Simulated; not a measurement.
# Cl₂HO₂Ta: one molecule under many settings

How do the results and run time of Cl₂HO₂Ta respond when the settings are drawn wide?

The runs use an electronic-structure code, Gaussian basis; the settings change from run to run.

### 1 The geometry

The structure was relaxed beforehand with PBE0-D4 in a triple-zeta def2 set. Ta takes a core potential in def2 sets; no spin-orbit term is included.

SMILES `[O]=[Ta]([OH])([Cl])[Cl]`, 6 atoms, charge 0, spin multiplicity 1.

Atoms are counted from 1 here; the program's logs count them from 0.

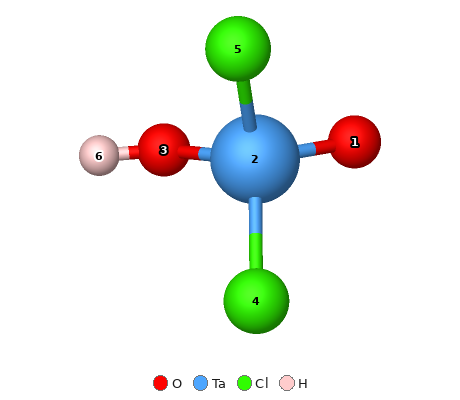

The geometry (oxygen red, tantalum blue, chlorine green, hydrogen pink); atoms are numbered from 1 in the order of the file.

### 2 wB97X/x2c-TZVPPall

Set apart from the defaults: high accuracy, the search for lower states set to light.

Input file in.yaml:

```yaml
crystal:
  periodic: [false, false, false]
  atoms:
    - {symbol: O, position_ang: [-1.857222, -0.684780, 0.318767]}
    - {symbol: Ta, position_ang: [-0.390016, 0.053216, -0.143981]}
    - {symbol: O, position_ang: [0.934618, -0.771514, 0.917319]}
    - {symbol: Cl, position_ang: [-0.019052, -0.340807, -2.376432]}
    - {symbol: Cl, position_ang: [-0.508744, 2.305561, 0.291377]}
    - {symbol: H, position_ang: [1.882417, -0.625676, 0.946751]}
basis:
  gaussian: {orbitals: x2c-TZVPPall}
hamiltonian: {xc: {name: wB97X}}
accuracy: high
scf: {lower_state_search: light}
output: {forces: true}
```

Started as:

```bash
> dft run in.yaml --threads 4 --pin off --events-out ev --progress --plain --max-ram 10444MiB
```

Output:

```text
Functional definition: wB97X
  name "wB97X"
  cite "Chai & Head-Gordon, J. Chem. Phys. 128, 084106 (2008) doi:10.1063/1.2834918"
  cite "Becke, J. Chem. Phys. 107, 8554 (1997) doi:10.1063/1.475007"
  parameter omega = 0.3/bohr
  parameter cx = 0.157706
  parameter cx1 = 0.726479
  parameter cx2 = 1.04760
  parameter cx3 = -5.70635
  parameter cx4 = 13.2794
  parameter css1 = -4.33879
  parameter css2 = 18.2308
  parameter css3 = -31.7430
  parameter css4 = 17.2901
  parameter cos1 = 2.37031
  parameter cos2 = -11.3995
  parameter cos3 = 6.58405
  parameter cos4 = -3.78132
  # The coefficients of nought are those of the uniform gas.
  exchange = spin_sum(e_x_unif_sr(omega)*poly(b97_u_x, 1 - cx, cx1, cx2, cx3, cx4)) + cx*exact_x_sr(omega)
      + exact_x_lr(omega)
  correlation = spin_sum(e_c_pw_same_spin*poly(b97_u_same, 1, css1, css2, css3, css4))
      + integral(e_c_pw_opposite_spin*poly(b97_u_opposite, 1, cos1, cos2, cos3, cos4))
4129 factors; integrals over basis functions are off by at most 5.5e-8 eV
496 factors; integrals over basis functions are off by at most 2.3e-9 eV
mean field evaluation 1: about -453945.9582 eV, gradient 9.4e1 eV
mean field evaluation 2: about -453868.1104 eV, gradient 2.4e2 eV
mean field evaluation 4: about -453960.0170 eV, gradient 1.5e1 eV
mean field evaluation 8: about -453960.4394 eV, gradient 1.2e0 eV
mean field evaluation 16: about -453960.4424 eV, gradient 8.3e-4 eV
mean field -453960.44238232 eV, -16682.7385521108 hartree, gradient 6.3e-8 eV, S^2 0.000000; 0 other end points of the search recorded, 0 dependent functions left out
the calculation of the forces begins
reference -453960.44237762 eV, -16682.7385519381 hartree; 62, 62 occupied and 195, 195 virtual orbitals, 4129 factors
Total energy: -453960.44237762 eV, -16682.7385519381 hartree
Relativity: scalar
Atom 0 at    -1.857222    -0.684780     0.318767 Å, force     0.491167     0.247593    -0.155465 eV/Å
Atom 1 at    -0.390016     0.053216    -0.143981 Å, force    -0.424968    -0.250785     0.170823 eV/Å
Atom 2 at     0.934618    -0.771514     0.917319 Å, force     0.056346     0.128718    -0.117332 eV/Å
Atom 3 at    -0.019052    -0.340807    -2.376432 Å, force    -0.001330     0.034411     0.128276 eV/Å
Atom 4 at    -0.508744     2.305561     0.291377 Å, force     0.028233    -0.125491    -0.032975 eV/Å
Atom 5 at     1.882417    -0.625676     0.946751 Å, force    -0.149447    -0.034446     0.006673 eV/Å
Dipole moment:     0.722155     0.137042    -0.003344 e Å
```

Run time: 54 s. Hardware: 4 threads of Intel Xeon Platinum 8488C, shared host; peak memory 2.7 GiB.

Largest force 0.572 eV/Å, dipole 3.53 D.

### 3 r2SCAN0/x2c-TZVPPall

Options: charge +1, multiplicity 2, a grid of angular degree 23, D4 dispersion, high accuracy.

in.yaml: that of step 2 with these lines changed.

```diff
@@ -10,6 +10,6 @@
 basis:
-  gaussian: {orbitals: x2c-TZVPPall}
-hamiltonian: {xc: {name: wB97X}}
+  gaussian: {orbitals: x2c-TZVPPall, final_grid: {core_spheres: 8, valence_spheres: 7, degree: 23}}
+total_charge: 1
+magnetization: {spin_polarized: true, initial_magnetization: 1}
+hamiltonian: {xc: {name: r2SCAN0}, dispersion: d4}
 accuracy: high
-scf: {lower_state_search: light}
-output: {forces: true}
```

Launched as before.

Output:

```text
Functional definition: r2SCAN0
  name "r2SCAN0"
  cite "Bursch, Neugebauer, Ehlert & Grimme, J. Chem. Phys. 156, 134105 (2022) doi:10.1063/5.0086040"
  cite "Furness, Kaplan, Ning, Perdew & Sun, J. Phys. Chem. Lett. 11, 8208 (2020) doi:10.1021/acs.jpclett.0c02405"
  cite "Furness, Kaplan, Ning, Perdew & Sun, J. Phys. Chem. Lett. 11, 9248 (2020) doi:10.1021/acs.jpclett.0c03077"
  parent r2scan
  parameter a = 0.25
  parameter k0 = 0.174
  parameter k1 = 0.065
  parameter a1 = 4.9479
  exchange = (1 - a)*r2scan_x(k0 = k0, k1 = k1, a1 = a1) + a*exact_x
  correlation = r2scan_c
4129 factors; integrals over basis functions are off by at most 5.5e-8 eV
mean field evaluation 1: about -453897.6260 eV, gradient 7.9e1 eV
mean field evaluation 2: about -453635.1849 eV, gradient 2.4e2 eV
mean field evaluation 4: about -453917.4089 eV, gradient 1.9e1 eV
mean field evaluation 8: about -453918.6595 eV, gradient 3.2e0 eV
mean field evaluation 16: about -453919.0217 eV, gradient 4.7e-2 eV
mean field evaluation 32: about -453919.0183 eV, gradient 1.3e-1 eV
mean field -453919.02203345 eV, -16681.2163823656 hartree, gradient 3.1e-8 eV, S^2 0.783378; 6 other end points of the search recorded, 0 dependent functions left out
reference -453919.02203735 eV, -16681.2163825088 hartree; 62, 61 occupied and 195, 196 virtual orbitals, 4129 factors
Total energy: -453919.06997970 eV, -16681.2181443578 hartree
Relativity: scalar
```

Run time: 89 s. Hardware: 4 threads of Intel Xeon Platinum 8488C, shared host; peak memory 2.8 GiB.

⟨S²⟩ 0.783.

### 4 wPBEh/def2-TZVP

in.yaml: that of step 3 with these lines changed.

```diff
@@ -10,6 +10,4 @@
 basis:
-  gaussian: {orbitals: x2c-TZVPPall, final_grid: {core_spheres: 8, valence_spheres: 7, degree: 23}}
-total_charge: 1
-magnetization: {spin_polarized: true, initial_magnetization: 1}
-hamiltonian: {xc: {name: r2SCAN0}, dispersion: d4}
-accuracy: high
+  gaussian: {orbitals: def2-TZVP}
+hamiltonian: {xc: {name: wPBEh}}
+output: {forces: true}
```

The command is unchanged.

Output:

```text
Functional definition: wPBEh
  name "wPBEh"
  cite "Heyd, Scuseria & Ernzerhof, J. Chem. Phys. 118, 8207 (2003) doi:10.1063/1.1564060"
  cite "Krukau, Vydrov, Izmaylov & Scuseria, J. Chem. Phys. 125, 224106 (2006) doi:10.1063/1.2404663"
  cite "Heyd & Scuseria, J. Chem. Phys. 120, 7274 (2004) doi:10.1063/1.1668634"
  cite "Ernzerhof & Perdew, J. Chem. Phys. 109, 3313 (1998) doi:10.1063/1.476928"
  cite "Perdew, Burke & Ernzerhof, Phys. Rev. Lett. 77, 3865 (1996) doi:10.1103/PhysRevLett.77.3865"
  parent pbe
  parameter a = 0.25
  parameter omega = 0.11/bohr
  exchange = wpbe_x - a*pbe_x_sr(omega) + a*exact_x_sr(omega)
  correlation = pbe_c
1290 factors; their error is unknown
86 factors; integrals over basis functions are off by at most 3.3e-7 eV
mean field evaluation 1: about -30691.8108 eV, gradient 9.1e1 eV
mean field evaluation 2: about -30479.5446 eV, gradient 3.0e2 eV
mean field evaluation 4: about -30704.0318 eV, gradient 3.0e1 eV
mean field evaluation 8: about -30705.6489 eV, gradient 5.9e-1 eV
mean field evaluation 16: about -30705.7409 eV, gradient 2.8e-3 eV
mean field -30705.74091245 eV, -1128.4151654340 hartree, gradient 6.2e-5 eV, S^2 0.000000; 0 other end points of the search recorded, 0 dependent functions left out
the calculation of the forces begins
reference -30705.74095389 eV, -1128.4151669567 hartree; 32, 32 occupied and 150, 150 virtual orbitals, 1290 factors
Total energy: -30705.74095389 eV, -1128.4151669567 hartree
Atom 0 at    -1.857222    -0.684780     0.318767 Å, force    -0.112464    -0.058865     0.037729 eV/Å
Atom 1 at    -0.390016     0.053216    -0.143981 Å, force     0.037648     0.053938    -0.046542 eV/Å
Atom 2 at     0.934618    -0.771514     0.917319 Å, force     0.063579    -0.033890     0.045286 eV/Å
Atom 3 at    -0.019052    -0.340807    -2.376432 Å, force     0.008841    -0.011658    -0.057434 eV/Å
Atom 4 at    -0.508744     2.305561     0.291377 Å, force    -0.004038     0.057810     0.012547 eV/Å
Atom 5 at     1.882417    -0.625676     0.946751 Å, force     0.006433    -0.007336     0.008414 eV/Å
Dipole moment:     0.714232     0.132010     0.000194 e Å
```

Run time: 3.3 s. Hardware: 4 threads of Intel Xeon Platinum 8488C, shared host; peak memory 0.53 GiB.

Largest force 0.132 eV/Å, dipole 3.49 D.

### 5 r2SCAN/def2-SVPD

Set apart from the defaults: multiplicity 3, D3(BJ) dispersion, high accuracy.

in.yaml: that of step 4 with these lines changed.

```diff
@@ -10,4 +10,6 @@
 basis:
-  gaussian: {orbitals: def2-TZVP}
-hamiltonian: {xc: {name: wPBEh}}
+  gaussian: {orbitals: def2-SVPD}
+magnetization: {spin_polarized: true, initial_magnetization: 2}
+hamiltonian: {xc: {name: r2SCAN}, dispersion: d3bj}
+accuracy: high
 output: {forces: true}
```

Launched as before.

Output:

```text
Warning: the engine holds no damping parameters fitted to this dispersion correction and functional, so the run takes those fitted to r2scan beside the three-body term, which d3bj leaves out (hamiltonian.dispersion, under Limitations)
Functional definition: r2SCAN
  name "r2SCAN"
  cite "Furness, Kaplan, Ning, Perdew & Sun, J. Phys. Chem. Lett. 11, 8208 (2020) doi:10.1021/acs.jpclett.0c02405"
  cite "Furness, Kaplan, Ning, Perdew & Sun, J. Phys. Chem. Lett. 11, 9248 (2020) doi:10.1021/acs.jpclett.0c03077"
  parent r2scan
  parameter k0 = 0.174
  parameter k1 = 0.065
  parameter a1 = 4.9479
  exchange = r2scan_x(k0 = k0, k1 = k1, a1 = a1)
  correlation = r2scan_c
2752 factors; integrals over basis functions are off by at most 3.6e-9 eV
mean field evaluation 1: about -30679.3422 eV, gradient 6.5e1 eV
mean field evaluation 2: about -30424.7432 eV, gradient 2.0e2 eV
mean field evaluation 4: about -30689.2485 eV, gradient 4.1e1 eV
mean field evaluation 8: about -30695.9253 eV, gradient 7.1e0 eV
mean field evaluation 16: about -30696.3317 eV, gradient 8.6e-2 eV
mean field evaluation 32: about -30696.3317 eV, gradient 3.4e-5 eV
mean field evaluation 64: about -30691.2979 eV, gradient 2.1e1 eV
mean field evaluation 96: about -30694.5748 eV, gradient 5.2e0 eV
mean field evaluation 128: about -30696.2753 eV, gradient 3.5e-1 eV
mean field evaluation 160: about -30696.2816 eV, gradient 5.1e-1 eV
mean field -30696.33173923 eV, -1128.0693846956 hartree, gradient 5.8e-8 eV, S^2 2.006922; 10 other end points of the search recorded, 0 dependent functions left out
the calculation of the forces begins
reference -30696.33175474 eV, -1128.0693852658 hartree; 33, 31 occupied and 110, 112 virtual orbitals, 2752 factors
Total energy: -30696.37840621 eV, -1128.0710996755 hartree
Atom 0 at    -1.857222    -0.684780     0.318767 Å, force    -6.238504    -2.693567     1.526855 eV/Å
Atom 1 at    -0.390016     0.053216    -0.143981 Å, force     4.857603     1.714572    -0.809310 eV/Å
Atom 2 at     0.934618    -0.771514     0.917319 Å, force     0.655635    -0.175189     0.294109 eV/Å
Atom 3 at    -0.019052    -0.340807    -2.376432 Å, force     0.169912    -0.150864    -1.399661 eV/Å
Atom 4 at    -0.508744     2.305561     0.291377 Å, force    -0.117702     1.403228     0.167006 eV/Å
Atom 5 at     1.882417    -0.625676     0.946751 Å, force     0.673056    -0.098179     0.221000 eV/Å
Dipole moment:     0.452989    -0.092093     0.174514 e Å
```

It took 76 s on 4 threads of Intel Xeon Platinum 8488C, shared host; peak memory 1 GiB.

Largest force 6.965 eV/Å, dipole 2.37 D, ⟨S²⟩ 2.007.

### 6 revPBE0/def2-mTZVPP

Set apart from the defaults: the search for lower states set to light.

in.yaml: that of step 5 with these lines changed.

```diff
@@ -10,6 +10,4 @@
 basis:
-  gaussian: {orbitals: def2-SVPD}
-magnetization: {spin_polarized: true, initial_magnetization: 2}
-hamiltonian: {xc: {name: r2SCAN}, dispersion: d3bj}
-accuracy: high
-output: {forces: true}
+  gaussian: {orbitals: def2-mTZVPP}
+hamiltonian: {xc: {name: revPBE0}}
+scf: {lower_state_search: light}
```

Same command.

Output:

```text
Functional definition: revPBE0
  name "revPBE0"
  cite "Zhang & Yang, Phys. Rev. Lett. 80, 890 (1998) doi:10.1103/PhysRevLett.80.890"
  cite "Adamo & Barone, J. Chem. Phys. 110, 6158 (1999) doi:10.1063/1.478522"
  cite "Perdew, Burke & Ernzerhof, Phys. Rev. Lett. 77, 3865 (1996) doi:10.1103/PhysRevLett.77.3865"
  parameter a = 0.25
  parameter kappa = 1.245
  parameter beta = 0.06672455060314922
  exchange = (1 - a)*pbe_x(kappa = kappa, mu = beta*pi^2/3) + a*exact_x
  correlation = pbe_c(beta = beta)
1313 factors; their error is unknown
mean field evaluation 1: about -30697.0651 eV, gradient 8.7e1 eV
mean field evaluation 2: about -30525.1710 eV, gradient 2.8e2 eV
mean field evaluation 4: about -30708.7805 eV, gradient 2.8e1 eV
mean field evaluation 8: about -30710.1483 eV, gradient 4.4e-1 eV
mean field evaluation 16: about -30710.2897 eV, gradient 5.8e-5 eV
mean field -30710.28967812 eV, -1128.5823294888 hartree, gradient 5.8e-5 eV, S^2 0.000000; 0 other end points of the search recorded, 0 dependent functions left out
reference -30710.28971304 eV, -1128.5823307722 hartree; 32, 32 occupied and 111, 111 virtual orbitals, 1313 factors
Total energy: -30710.28971304 eV, -1128.5823307722 hartree
```

It took 1.2 s on 4 threads of Intel Xeon Platinum 8488C, shared host.

### 7 PBE0/def2-TZVPD

Options: charge +1, multiplicity 2, a point charge of -1.00 e beside it, D4 dispersion, the search for lower states set to light.

in.yaml: that of step 6 with these lines changed.

```diff
@@ -10,4 +10,6 @@
 basis:
-  gaussian: {orbitals: def2-mTZVPP}
-hamiltonian: {xc: {name: revPBE0}}
+  gaussian: {orbitals: def2-TZVPD, point_charges: [{charge: -1.00, position_ang: [5.453, -0.251, 0.966]}]}
+total_charge: 1
+magnetization: {spin_polarized: true, initial_magnetization: 1}
+hamiltonian: {xc: {name: PBE0}, dispersion: d4}
 scf: {lower_state_search: light}
```

The command is unchanged.

Output:

```text
Functional definition: PBE0
  name "PBE0"
  cite "Adamo & Barone, J. Chem. Phys. 110, 6158 (1999) doi:10.1063/1.478522"
  cite "Perdew, Burke & Ernzerhof, Phys. Rev. Lett. 77, 3865 (1996) doi:10.1103/PhysRevLett.77.3865"
  parent pbe
  parameter a = 0.25
  parameter kappa = 0.804
  parameter beta = 0.06672455060314922
  exchange = (1 - a)*pbe_x(kappa = kappa, mu = beta*pi^2/3) + a*exact_x
  correlation = pbe_c(beta = beta)
1470 factors; their error is unknown
mean field evaluation 1: about -30672.6789 eV, gradient 8.1e1 eV
mean field evaluation 2: about -30386.8436 eV, gradient 2.3e2 eV
mean field evaluation 4: about -30694.2971 eV, gradient 1.6e1 eV
mean field evaluation 8: about -30695.5706 eV, gradient 3.2e0 eV
mean field evaluation 16: about -30695.7784 eV, gradient 5.6e-1 eV
mean field evaluation 32: about -30695.8945 eV, gradient 5.7e-2 eV
mean field evaluation 64: about -30695.4061 eV, gradient 7.0e0 eV
mean field -30695.89459385 eV, -1128.0533198993 hartree, gradient 3.9e-6 eV, S^2 0.772218; 8 other end points of the search recorded, 0 dependent functions left out
reference -30695.89464663 eV, -1128.0533218391 hartree; 32, 31 occupied and 192, 193 virtual orbitals, 1470 factors
Total energy: -30696.03889524 eV, -1128.0586228777 hartree
```

It took 44 s on 4 threads of Intel Xeon Platinum 8488C, shared host; peak memory 1.3 GiB.

⟨S²⟩ 0.772.

### 8 r2SCANh/def2-mTZVPP

Options: finite nuclei, D4 dispersion.

in.yaml: that of step 7 with these lines changed.

```diff
@@ -10,6 +10,3 @@
 basis:
-  gaussian: {orbitals: def2-TZVPD, point_charges: [{charge: -1.00, position_ang: [5.453, -0.251, 0.966]}]}
-total_charge: 1
-magnetization: {spin_polarized: true, initial_magnetization: 1}
-hamiltonian: {xc: {name: PBE0}, dispersion: d4}
-scf: {lower_state_search: light}
+  gaussian: {orbitals: def2-mTZVPP, nuclear_model: gaussian}
+hamiltonian: {xc: {name: r2SCANh}, dispersion: d4}
```

Launched as before.

Output:

```text
Functional definition: r2SCANh
  name "r2SCANh"
  cite "Bursch, Neugebauer, Ehlert & Grimme, J. Chem. Phys. 156, 134105 (2022) doi:10.1063/5.0086040"
  cite "Furness, Kaplan, Ning, Perdew & Sun, J. Phys. Chem. Lett. 11, 8208 (2020) doi:10.1021/acs.jpclett.0c02405"
  cite "Furness, Kaplan, Ning, Perdew & Sun, J. Phys. Chem. Lett. 11, 9248 (2020) doi:10.1021/acs.jpclett.0c03077"
  parent r2scan
  parameter a = 0.1
  parameter k0 = 0.174
  parameter k1 = 0.065
  parameter a1 = 4.9479
  exchange = (1 - a)*r2scan_x(k0 = k0, k1 = k1, a1 = a1) + a*exact_x
  correlation = r2scan_c
1221 factors; their error is unknown
mean field evaluation 1: about -30698.9527 eV, gradient 9.0e1 eV
mean field evaluation 2: about -30479.7892 eV, gradient 3.0e2 eV
mean field evaluation 4: about -30711.3602 eV, gradient 2.6e1 eV
mean field evaluation 8: about -30712.6479 eV, gradient 5.9e-1 eV
mean field evaluation 16: about -30712.7019 eV, gradient 1.8e-4 eV
mean field -30712.70191970 eV, -1128.6709777320 hartree, gradient 4.3e-5 eV, S^2 0.000000; 0 other end points of the search recorded, 0 dependent functions left out
reference -30712.70192867 eV, -1128.6709780614 hartree; 32, 32 occupied and 111, 111 virtual orbitals, 1221 factors
Total energy: -30712.74907192 eV, -1128.6727105439 hartree
```

Wall time 2.3 s (4 threads of Intel Xeon Platinum 8488C, shared host).

### 9 All runs side by side

| level | charge | multiplicity | geometry | functions | energy (eV) | time |
| --- | --- | --- | --- | --- | --- | --- |
| wB97X/x2c-TZVPPall | 0 | 1 | relaxed | 257 | -453960.442 | 54 s |
| r2SCAN0/x2c-TZVPPall | 1 | 2 | relaxed | 257 | -453919.070 | 89 s |
| wPBEh/def2-TZVP | 0 | 1 | relaxed | 182 | -30705.741 | 3.3 s |
| r2SCAN/def2-SVPD | 0 | 3 | relaxed | 143 | -30696.378 | 76 s |
| revPBE0/def2-mTZVPP | 0 | 1 | relaxed | 143 | -30710.290 | 1.2 s |
| PBE0/def2-TZVPD | 1 | 2 | relaxed, point charge | 224 | -30696.039 | 44 s |
| r2SCANh/def2-mTZVPP | 0 | 1 | relaxed | 143 | -30712.749 | 2.3 s |

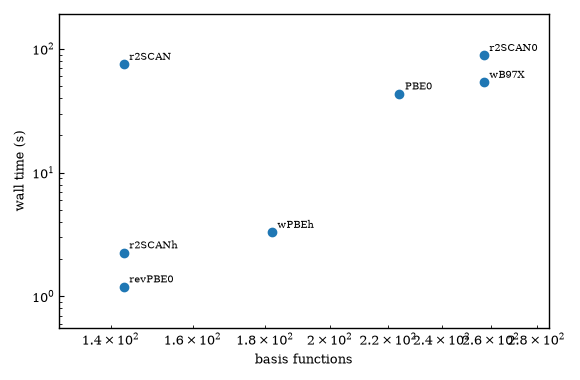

Wall time against the number of basis functions (shared host).

### 10 What came out

| quantity | value |
| --- | --- |
| runs | 7 |
| quickest | revPBE0/def2-mTZVPP, 1.2 s |
| slowest | r2SCAN0/x2c-TZVPPall, 89 s |
| spread of total energies, same state and geometry | 423254.7 eV |
| dipole, same state and geometry | 3.49 to 3.53 D |

r2SCAN0/x2c-TZVPPall took 74 times as long as revPBE0/def2-mTZVPP. The jobs differ in tasks and options as well as level. The totals spread over 423255 eV; they can't be compared across methods or bases. Some of these runs are scalar-relativistic and others not, which shifts the totals of all-electron atoms past neon by eV; core potentials, where a basis has them, take the core out of the total altogether. At the PBE0-D4/def2-TZVP geometry and in the same state, runs without warnings or point charges leave forces up to 0.57 eV/Å (wB97X/x2c-TZVPPall).
